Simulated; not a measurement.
# Glassy 66SiO2-6Al2O3-14Na2O-14Li2O (mol %) (109 atoms): where an added charge goes

Aim: add and remove one electron in glassy 66SiO2-6Al2O3-14Na2O-14Li2O (mol %) (109 atoms), with atoms held and relaxed, and read trapping energy and localisation.

Program: an electronic-structure code. Level of theory: Kohn-Sham DFT, PBE, PAW (set soft_2), plane waves. Results are calculated unless marked as measured.

## 1. The starting structure

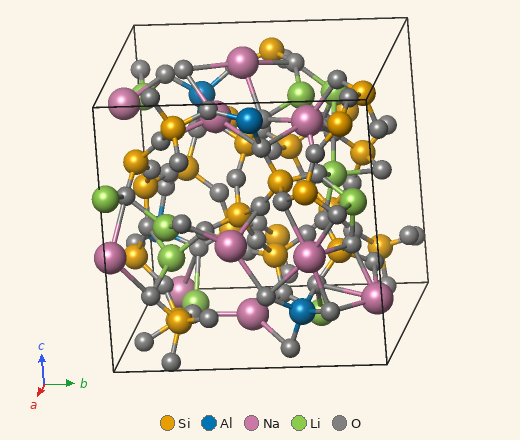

The starting structure, seen slightly off an axis (silicon orange, aluminium blue, sodium pink, lithium green, oxygen grey). Bonds to atoms that aren't drawn are left out. Some periodic images of atoms are drawn too.

The cell holds 109 atoms: 23 Si, 4 Al, 10 Na, 10 Li and 62 O. Its edges and angles: a = 11.072 Å, b = 11.072 Å, c = 11.072 Å, α = 90.0°, β = 90.0°, γ = 90.0°. 109 atoms (23 Si, 4 Al, 10 Na, 10 Li, 62 O) placed at random at 2.41 g/cm³, melted at 4000 K for 10 ps at fixed volume with the Morse and Coulomb pair potential with partial charges (Pedone, Malavasi, Menziani, Cormack and Segre, J. Phys. Chem. B 110, 11780 (2006)). Quenched from 4000 K to 300 K at 50 K/ps and fixed volume, held 10 ps at zero pressure, then minimised at fixed cell.

Limits known from the start: The quench rate of 50 K/ps is orders of magnitude faster than experiment, which tends to freeze in extra defects. The starting topology of bonds comes from the classical model, and needn't be the one that DFT or experiment would give. The Brillouin zone is sampled at Γ only, in a cell whose shortest periodic width is 11 Å.

## 2. Single point at the start

The forces at the start show how far the geometry lies from a minimum of this functional.

Contents of input.yaml:

```yaml
crystal:
  lattice:
    - [11.07229, 0.0, 0.0]
    - [0.0, 11.07229, 0.0]
    - [0.0, 0.0, 11.07229]
  atoms:
    - { symbol: Si, position: [0.00692, 0.46353, 0.19083] }
    - { symbol: Si, position: [0.23316, 0.33918, 0.29396] }
    - { symbol: Si, position: [0.58648, 0.17954, 0.06398] }
    - { symbol: Si, position: [0.62103, 0.43747, 0.46382] }
    - { symbol: Si, position: [0.24532, 0.7092, 0.36003] }
    - { symbol: Si, position: [0.96716, 0.89121, 0.90077] }
    - { symbol: Si, position: [0.33263, 0.85661, 0.59728] }
    - { symbol: Si, position: [0.69034, 0.93677, 0.93033] }
    - { symbol: Si, position: [0.4814, 0.02213, 0.27522] }
    - { symbol: Si, position: [0.86671, 0.2639, 0.87209] }
    - { symbol: Si, position: [0.76772, 0.62284, 0.62773] }
    - { symbol: Si, position: [0.23136, 0.19106, 0.52666] }
    - { symbol: Si, position: [0.49025, 0.08141, 0.54193] }
    - { symbol: Si, position: [0.17514, 0.56386, 0.58082] }
    - { symbol: Si, position: [0.44208, 0.5268, 0.25357] }
    - { symbol: Si, position: [0.71452, 0.09246, 0.70273] }
    - { symbol: Si, position: [0.07239, 0.84815, 0.16106] }
    - { symbol: Si, position: [0.64324, 0.79784, 0.32605] }
    - { symbol: Si, position: [0.42315, 0.45206, 0.6717] }
    - { symbol: Si, position: [0.00218, 0.75064, 0.65693] }
    - { symbol: Si, position: [0.12664, 0.51768, 0.9305] }
    - { symbol: Si, position: [0.03527, 0.32065, 0.64917] }
    - { symbol: Si, position: [0.84785, 0.22919, 0.13761] }
    - { symbol: Al, position: [0.19795, 0.06458, 0.28918] }
    - { symbol: Al, position: [0.842, 0.6784, 0.16078] }
    - { symbol: Al, position: [0.85226, 0.54292, 0.88857] }
    - { symbol: Al, position: [0.25203, 0.27232, 0.81009] }
    - { symbol: Na, position: [0.61363, 0.37765, 0.83496] }
    - { symbol: Na, position: [0.0987, 0.11402, 0.02036] }
    - { symbol: Na, position: [0.93655, 0.73689, 0.39458] }
    - { symbol: Na, position: [0.933, 0.00892, 0.41082] }
    - { symbol: Na, position: [0.40555, 0.45647, 0.97188] }
    - { symbol: Na, position: [0.8988, 0.44612, 0.43238] }
    - { symbol: Na, position: [0.58315, 0.7063, 0.79929] }
    - { symbol: Na, position: [0.41062, 0.01305, 0.83128] }
    - { symbol: Na, position: [0.79724, 0.94819, 0.18912] }
    - { symbol: Na, position: [0.68691, 0.47052, 0.10908] }
    - { symbol: Li, position: [0.79537, 0.8875, 0.55444] }
    - { symbol: Li, position: [0.54484, 0.779, 0.58284] }
    - { symbol: Li, position: [0.81804, 0.2028, 0.48388] }
    - { symbol: Li, position: [0.16654, 0.04552, 0.78162] }
    - { symbol: Li, position: [0.982, 0.01742, 0.6477] }
    - { symbol: Li, position: [0.22647, 0.75216, 0.79697] }
    - { symbol: Li, position: [0.33462, 0.20365, 0.04764] }
    - { symbol: Li, position: [0.67026, 0.18657, 0.32409] }
    - { symbol: Li, position: [0.58262, 0.70353, 0.07705] }
    - { symbol: Li, position: [0.38184, 0.65619, 0.83572] }
    - { symbol: O, position: [0.31007, 0.52295, 0.60945] }
    - { symbol: O, position: [0.24138, 0.93691, 0.67129] }
    - { symbol: O, position: [0.00484, 0.54167, 0.85917] }
    - { symbol: O, position: [0.76755, 0.56346, 0.75861] }
    - { symbol: O, position: [0.34787, 0.4091, 0.24377] }
    - { symbol: O, position: [0.24562, 0.30648, 0.4359] }
    - { symbol: O, position: [0.70054, 0.25306, 0.12008] }
    - { symbol: O, position: [0.49797, 0.55437, 0.12654] }
    - { symbol: O, position: [0.81074, 0.0618, 0.60482] }
    - { symbol: O, position: [0.1855, 0.38741, 0.89287] }
    - { symbol: O, position: [0.60378, 0.83145, 0.95859] }
    - { symbol: O, position: [0.83235, 0.90817, 0.95808] }
    - { symbol: O, position: [0.91867, 0.34922, 0.16829] }
    - { symbol: O, position: [0.48208, 0.52482, 0.77984] }
    - { symbol: O, position: [0.45319, 0.94238, 0.56746] }
    - { symbol: O, position: [0.28592, 0.79983, 0.46927] }
    - { symbol: O, position: [0.89727, 0.19498, 0.00025] }
    - { symbol: O, position: [0.70224, 0.71486, 0.21966] }
    - { symbol: O, position: [0.00415, 0.012, 0.83455] }
    - { symbol: O, position: [0.13197, 0.683, 0.65717] }
    - { symbol: O, position: [0.56403, 0.90684, 0.25583] }
    - { symbol: O, position: [0.75664, 0.86412, 0.38416] }
    - { symbol: O, position: [0.38688, 0.76443, 0.69414] }
    - { symbol: O, position: [0.52268, 0.41997, 0.5713] }
    - { symbol: O, position: [0.22715, 0.61585, 0.91173] }
    - { symbol: O, position: [0.96683, 0.79266, 0.79234] }
    - { symbol: O, position: [0.54632, 0.48046, 0.346] }
    - { symbol: O, position: [0.1632, 0.61209, 0.44289] }
    - { symbol: O, position: [0.3646, 0.14865, 0.55268] }
    - { symbol: O, position: [0.9108, 0.64968, 0.5984] }
    - { symbol: O, position: [0.70802, 0.74999, 0.63771] }
    [... 25 atom lines left out ...]
    - { symbol: O, position: [0.53093, 0.08566, 0.4017] }
    - { symbol: O, position: [0.06387, 0.85847, 0.01082] }
    - { symbol: O, position: [0.16464, 0.09725, 0.44008] }
    - { symbol: O, position: [0.9595, 0.28394, 0.53933] }
    - { symbol: O, position: [0.91999, 0.56433, 0.24481] }
    - { symbol: O, position: [0.55973, 0.73459, 0.4154] }
kpoints:
  mp_grid: { grid: [1, 1, 1] }
hamiltonian:
  xc: pbe
scf:
  occupations: { method: gaussian, width: 0.025 }
output:
  forces: true
```

On the command line:

```
$ dft run input.yaml --threads 4 --pin off --max-ram 8192MiB --backend cpu --events-out ev --progress --plain --runs-dir out
```

Numbers of over 12 decimals in the logs are rounded to 6 here.

Log:

```text
Engine: dft, aarch64-unknown-linux-gnu
Pseudopotentials: kind: paw
Pseudopotential: Si, paw, valence charge 4, recommended cutoff 420 eV (normal), Si.paw
Pseudopotential: Al, paw, valence charge 3, recommended cutoff 420 eV (normal), Al.paw
Pseudopotential: Na, paw, valence charge 9, recommended cutoff 420 eV (normal), Na.paw
Pseudopotential: Li, paw, valence charge 3, recommended cutoff 420 eV (normal), Li.paw
Pseudopotential: O, paw, valence charge 6, recommended cutoff 420 eV (normal), O.paw
[... 5 lines on functional and potentials left out ...]
Crystal: 109 atoms, lattice volume = 1357.414 Å³
Basis set: ecut = 420 eV, 26745 PW (Γ), exchange–correlation on 150×150×150 points (8 copies of the dense FFT grid, shifted against one another)
Bands: 407, of which v1, the nominal top of the filled ones, is band 298 counted from 1 (297 counted from 0)
Symmetry: 1 space group operations
Space group: P1 (ITA 1), of the structure as read, at distance tolerance 1.1e-4 Å
k-points: 1
[... 11 lines on functional and potentials left out ...]
Initial density: superposition of atomic densities (neutral atoms: chi_scale 0, normalization atom), corrected by the library's trained network
Initial wavefunctions: pseudopotential atomic-orbital guess
Functional: x = pbe(κ = 0.804, μ = 0.219515), c = pbe(β = 0.066725)
SCF iter   1: F=—  HF=-68980.851741 eV  |F-HF|=—  |Δ(HF+E_count)|=         —  Δρ=2.03e-3  dr2=8.74e-2  ethr=1.77e-3  ⟨swp⟩=5.0  Hψ=1603  notcnv=0  defer=99
preconditioner: auto → Resta (q_TF=auto, 2.379 Å⁻¹)  ε∞=2.8  [insulator: Δε(μ)=2.700 eV  Ē_g=17.482 eV  σ=0.025 eV  W_gap=1.00  n_scr=304 (ndim 8)  ℏωp=23.8 eV  f_vac=0.122  D(μ)=0.00/eV (n_scr^D=0)  ε∞_Penn≈2.8]
SCF iter   2: F=—  HF=-68980.853145 eV  |F-HF|=—  |Δ(HF+E_count)|=   1.40e-3  Δρ=1.12e-3  dr2=2.21e-2  ethr=1.47e-5  ⟨swp⟩=2.0  Hψ=728  notcnv=0  defer=105
SCF iter   3: F=—  HF=-68980.854136 eV  |F-HF|=—  |Δ(HF+E_count)|=   9.91e-4  Δρ=5.31e-4  dr2=5.96e-3  ethr=3.72e-6  ⟨swp⟩=2.0  Hψ=507  notcnv=0  defer=44
automatic band count: iteration 3 solves 346 bands in place of 407: the levels show a gap, and the empty bands left out lie too high to hold charge; the band table lists the bands solved (type scf.n_extra_bands for more)
SCF iter   4: F=—  HF=-68980.853678 eV  |F-HF|=—  |Δ(HF+E_count)|=   4.58e-4  Δρ=1.76e-4  dr2=5.31e-4  ethr=9.99e-7  ⟨swp⟩=2.0  Hψ=506  notcnv=0  defer=44
SCF iter   5: F=—  HF=-68980.853729 eV  |F-HF|=—  |Δ(HF+E_count)|=   5.10e-5  Δρ=1.07e-4  dr2=1.34e-4  ethr=8.91e-8  ⟨swp⟩=2.0  Hψ=556  notcnv=0  defer=44
SCF iter   6: F=—  HF=-68980.853752 eV  |F-HF|=—  |Δ(HF+E_count)|=   2.30e-5  Δρ=3.48e-5  dr2=1.61e-5  ethr=2.24e-8  ⟨swp⟩=2.0  Hψ=539  notcnv=0  defer=44
SCF iter   7: F=—  HF=-68980.851354 eV  |F-HF|=—  |Δ(HF+E_count)|=   2.40e-3  Δρ=1.21e-5  dr2=1.96e-6  ethr=2.71e-9  ⟨swp⟩=2.0  Hψ=644  notcnv=0  defer=44
SCF iter   8: F=—  HF=-68980.851356 eV  |F-HF|=—  |Δ(HF+E_count)|=   1.71e-6  Δρ=7.12e-6  dr2=5.75e-7  ethr=3.29e-10  ⟨swp⟩=2.0  Hψ=573  notcnv=0  defer=44
SCF iter   9: F=-68980.851356 eV  HF=-68980.851356 eV  |F-HF|=1.50e-9  |Δ(HF+E_count)|=   2.90e-8  Δρ=2.27e-6  dr2=6.23e-8  ethr=1.68e-11  ⟨swp⟩=3.0  Hψ=1201  notcnv=0
SCF 1 converged in 9 iterations: F = -68980.851356 eV  dr2 = 6.23e-8
  greatest PAW one-centre occupation: 1.000 electrons in one spin orbital (limit 2), on the Li atom at site 40 (counted from 0), in its partial waves of l = 0
SCF converged after 9 iterations
Free energy (F): -68980.851356 eV
Harris-Foulkes:  -68980.851356 eV  (|F-HF|=1.50e-9)
Internal energy: -68980.851356 eV  (E = F + TS)
E sigma→0 (E₀):  -68980.851356 eV
Fermi energy:    5.955105 eV
--- Per-component energies (eV) ---
  E_band       = -4640.374308
  E_kinetic    = 13673.879926
  E_local      = -45046.500285  (includes V_loc(G=0)·N_el)
  E_nonlocal   = 4408.288661
  E_hartree    = 16487.885891
  E_xc         = -6576.842649
  E_vxc        = -7768.855444  (∫ρ·V_xc dr)
  E_paw        = -26369.618961  (= ΣΔE_a)
  E_vpaw       = -2883.108078  (= ΣTr[D̂ρ^β])
  E_aug_tail   = 0.158539  (compensation charges beyond the density's cutoff)
  E_ewald      = -25558.102477
  E_smearing   = -0.000000  (= −TS)
  E_closure    = -0.000000  (closes the sum)
  Σ components = -68980.851356   (vs F -68980.851356, Δ=0.00e0)
--- Forces (eV/Å), atoms counted from 1 ---
  atom   1  Si     0.94909179    -0.23342301    -2.10156341
  atom   2  Si     0.06448637    -1.14048742     0.49940872
  atom   3  Si     1.62206381    -2.03721578     0.03046554
  atom   4  Si    -0.57735319     0.49581629     0.70190317
  atom   5  Si     0.10433979    -0.42809900     1.39451011
  atom   6  Si    -0.12214389     0.31347563    -0.59538412
  atom   7  Si    -0.30244760     0.72999340     0.07582359
  atom   8  Si     0.58851873     1.57187191    -0.06197491
  atom   9  Si     0.18198701    -0.36770042     0.89251404
  atom  10  Si    -0.30924223     0.48854489     0.23086868
  atom  11  Si     0.37812828     0.74596108     0.37005634
  atom  12  Si     0.06791567     0.65409225    -2.21464953
  atom  13  Si    -1.12071207    -1.61967829    -1.08391594
  atom  14  Si     0.43348089     0.03463076     0.24979327
[...]
atom 108  O     -0.60212434     0.61894459     1.50893194
  atom 109  O     -1.61059687    -1.24910045     1.60471090
  max |Σ_I F_I| component: 9.54e-5 eV/Å
```

Elapsed: 24 s, on 4 threads of Arm Neoverse N1, shared host; peak memory 1.8 GiB; 92 s of CPU time.

The r.m.s. force at the start is 0.87 eV/Å.

## 3. Relaxation

With the cell held, the atoms are moved downhill towards a nearby minimum.

Contents of input.yaml:

```yaml
crystal:
  lattice:
    - [11.07229, 0.0, 0.0]
    - [0.0, 11.07229, 0.0]
    - [0.0, 0.0, 11.07229]
  atoms:
    [... the 109 atom lines of step 2 ...]
kpoints:
  mp_grid: { grid: [1, 1, 1] }
hamiltonian:
  xc: pbe
scf:
  occupations: { method: gaussian, width: 0.025 }
output:
  forces: true
relax:
  f_tol: 0.05
  max_steps: 120
```

Log:

```text
[...]
Crystal: 109 atoms, lattice volume = 1357.414 Å³
Basis set: ecut = 420 eV, 26745 PW (Γ), exchange–correlation on 150×150×150 points (8 copies of the dense FFT grid, shifted against one another)
Bands: 407, of which v1, the nominal top of the filled ones, is band 298 counted from 1 (297 counted from 0)
Symmetry: 1 space group operations
[...]
k-points: 1
[...]
SCF iter   1: F=—  HF=-68980.851738 eV  |F-HF|=—  |Δ(HF+E_count)|=         —  Δρ=2.03e-3  dr2=8.74e-2  ethr=1.77e-3  ⟨swp⟩=5.0  Hψ=1603  notcnv=0  defer=99
[...]
SCF iter   5: F=—  HF=-68980.851349 eV  |F-HF|=—  |Δ(HF+E_count)|=   6.26e-5  Δρ=1.08e-4  dr2=1.36e-4  ethr=8.95e-8  ⟨swp⟩=2.0  Hψ=609  notcnv=0  defer=105
SCF iter   6: F=-68980.851349 eV  HF=-68980.851350 eV  |F-HF|=1.15e-6  |Δ(HF+E_count)|=   1.36e-6  Δρ=3.44e-5  dr2=1.60e-5  ethr=1.05e-8  ⟨swp⟩=2.0  Hψ=1247  notcnv=0
SCF 1 converged in 6 iterations: F = -68980.851349 eV  dr2 = 1.60e-5
[...]
relax step   1: F+E_penalty+E_count = -68980.85134927 eV  Δ(F+E_penalty+E_count) = +0.000e0 eV  max|allowed force component| = 2.468e0 eV/Å  Δτ_max = 0.0000 Å  (6 SCF iters, dr2 threshold 6.25e-5 eV, accepted)
[...]
relax step   2: F+E_penalty+E_count = -68984.07313366 eV  Δ(F+E_penalty+E_count) = -3.222e0 eV  max|allowed force component| = 1.658e0 eV/Å  Δτ_max = 0.1874 Å  (6 SCF iters, dr2 threshold 1.00e-4 eV, accepted)
[...]
relax step   3: F+E_penalty+E_count = -68985.97525528 eV  Δ(F+E_penalty+E_count) = -1.902e0 eV  max|allowed force component| = 4.571e-1 eV/Å  Δτ_max = 0.1947 Å  (6 SCF iters, dr2 threshold 1.00e-4 eV, accepted)
relax step   4: F+E_penalty+E_count = -68986.37324516 eV  Δ(F+E_penalty+E_count) = -3.980e-1 eV  max|allowed force component| = 7.070e-1 eV/Å  Δτ_max = 0.2000 Å  (7 SCF iters, dr2 threshold 1.59e-5 eV, accepted)
relax step   5: F+E_penalty+E_count = -68986.54676996 eV  Δ(F+E_penalty+E_count) = -1.735e-1 eV  max|allowed force component| = 2.217e-1 eV/Å  Δτ_max = 0.1453 Å  (6 SCF iters, dr2 threshold 3.80e-5 eV, accepted)
relax step   6: F+E_penalty+E_count = -68986.71292029 eV  Δ(F+E_penalty+E_count) = -1.662e-1 eV  max|allowed force component| = 2.941e-1 eV/Å  Δτ_max = 0.2000 Å  (7 SCF iters, dr2 threshold 4.83e-6 eV, accepted)
relax step   7: F+E_penalty+E_count = -68986.81726762 eV  Δ(F+E_penalty+E_count) = -1.043e-1 eV  max|allowed force component| = 3.405e-1 eV/Å  Δτ_max = 0.1959 Å  (7 SCF iters, dr2 threshold 8.50e-6 eV, accepted)
relax step   8: F+E_penalty+E_count = -68986.90039374 eV  Δ(F+E_penalty+E_count) = -8.313e-2 eV  max|allowed force component| = 2.387e-1 eV/Å  Δτ_max = 0.2000 Å  (6 SCF iters, dr2 threshold 1.00e-4 eV, accepted)
relax step   9: F+E_penalty+E_count = -68986.94643223 eV  Δ(F+E_penalty+E_count) = -4.604e-2 eV  max|allowed force component| = 2.083e-1 eV/Å  Δτ_max = 0.0832 Å  (6 SCF iters, dr2 threshold 2.80e-5 eV, accepted)
relax step  10: F+E_penalty+E_count = -68986.98055933 eV  Δ(F+E_penalty+E_count) = -3.413e-2 eV  max|allowed force component| = 1.933e-1 eV/Å  Δτ_max = 0.0871 Å  (6 SCF iters, dr2 threshold 2.13e-5 eV, accepted)
relax step  11: F+E_penalty+E_count = -68987.00851541 eV  Δ(F+E_penalty+E_count) = -2.796e-2 eV  max|allowed force component| = 1.567e-1 eV/Å  Δτ_max = 0.0787 Å  (6 SCF iters, dr2 threshold 2.85e-5 eV, accepted)
relax step  12: F+E_penalty+E_count = -68987.02770404 eV  Δ(F+E_penalty+E_count) = -1.919e-2 eV  max|allowed force component| = 1.410e-1 eV/Å  Δτ_max = 0.1293 Å  (6 SCF iters, dr2 threshold 1.61e-5 eV, accepted)
relax step  13: F+E_penalty+E_count = -68987.04128795 eV  Δ(F+E_penalty+E_count) = -1.358e-2 eV  max|allowed force component| = 1.796e-1 eV/Å  Δτ_max = 0.0715 Å  (6 SCF iters, dr2 threshold 1.31e-5 eV, accepted)
relax step  14: F+E_penalty+E_count = -68987.05157092 eV  Δ(F+E_penalty+E_count) = -1.028e-2 eV  max|allowed force component| = 1.146e-1 eV/Å  Δτ_max = 0.0894 Å  (5 SCF iters, dr2 threshold 2.61e-5 eV, accepted)
relax step  15: F+E_penalty+E_count = -68987.06053379 eV  Δ(F+E_penalty+E_count) = -8.963e-3 eV  max|allowed force component| = 1.034e-1 eV/Å  Δτ_max = 0.1025 Å  (6 SCF iters, dr2 threshold 5.34e-6 eV, accepted)
relax step  16: F+E_penalty+E_count = -68987.06705925 eV  Δ(F+E_penalty+E_count) = -6.525e-3 eV  max|allowed force component| = 8.658e-2 eV/Å  Δτ_max = 0.0479 Å  (6 SCF iters, dr2 threshold 4.35e-6 eV, accepted)
relax step  17: F+E_penalty+E_count = -68987.06641796 eV  Δ(F+E_penalty+E_count) = +6.413e-4 eV  max|allowed force component| = 1.391e-1 eV/Å  Δτ_max = 0.2000 Å  (7 SCF iters, dr2 threshold 5.25e-6 eV, rejected (line search))
relax step  18: F+E_penalty+E_count = -68987.08010121 eV  Δ(F+E_penalty+E_count) = -1.304e-2 eV  max|allowed force component| = 3.468e-2 eV/Å  Δτ_max = 0.0969 Å  (8 SCF iters, accepted)
relax step  19: F+E_penalty+E_count = -68987.08129776 eV  Δ(F+E_penalty+E_count) = -1.197e-3 eV  max|allowed force component| = 6.986e-2 eV/Å  Δτ_max = 0.0642 Å  (8 SCF iters, accepted)
relax step  20: F+E_penalty+E_count = -68987.07623912 eV  Δ(F+E_penalty+E_count) = +5.059e-3 eV  max|allowed force component| = 1.188e-1 eV/Å  Δτ_max = 0.1500 Å  (9 SCF iters, rejected (line search))
[...]
relax step  21: F+E_penalty+E_count = -68987.08504234 eV  Δ(F+E_penalty+E_count) = -3.745e-3 eV  max|allowed force component| = 3.597e-2 eV/Å  Δτ_max = 0.0659 Å  (8 SCF iters, accepted)
SCF converged after 8 iterations
Free energy (F): -68987.085042 eV
[...]
Internal energy: -68987.085042 eV  (E = F + TS)
E sigma→0 (E₀):  -68987.085042 eV
Fermi energy:    5.807060 eV
[...]
Σ components = -68987.085042   (vs F -68987.085042, Δ=0.00e0)
--- Forces (eV/Å), atoms counted from 1 ---
  atom   1  Si     0.00075546    -0.00080387    -0.00303926
  atom   2  Si     0.00081553     0.00475922     0.00247629
  atom   3  Si    -0.00723084    -0.00925154    -0.01124063
  atom   4  Si    -0.01212230     0.02493893    -0.01311439
[...]
atom 109  O      0.00268351    -0.00501112    -0.00832798
  max |Σ_I F_I| component: 1.79e-4 eV/Å
--- Relaxed structure (21 steps of the walk, 19 accepted, 0 SCFs on fresh bases) ---
  F+E_penalty+E_count = -68987.08504234 eV   max|allowed force component| = 3.597e-2 eV/Å
  atoms:
    - { symbol: Si, position: [0.012554, 0.469416, 0.180665] }
    - { symbol: Si, position: [0.239518, 0.339444, 0.277296] }
    - { symbol: Si, position: [0.601047, 0.161166, 0.071259] }
    - { symbol: Si, position: [0.616740, 0.445141, 0.475451] }
[...]
- { symbol: O, position: [0.574561, 0.731237, 0.405948] }
```

It took 6.8 min on 4 threads; peak memory 1.8 GiB; 26 min of CPU time.

The relaxation converged after 21 steps, 6.23 eV below its start, with a largest force component of 0.036 eV/Å.

(Part 1 of 4 ends here.)

[Logs are printed without paths, hosts, clocks, repeated set-up lines and the standing remarks that a program may print on its own settings, such as how far it seeks lower states.]

[Hosts, paths, dates, database ids (printed as entryN), source tags and the programs' standing remarks are cut or masked in the printed files.]
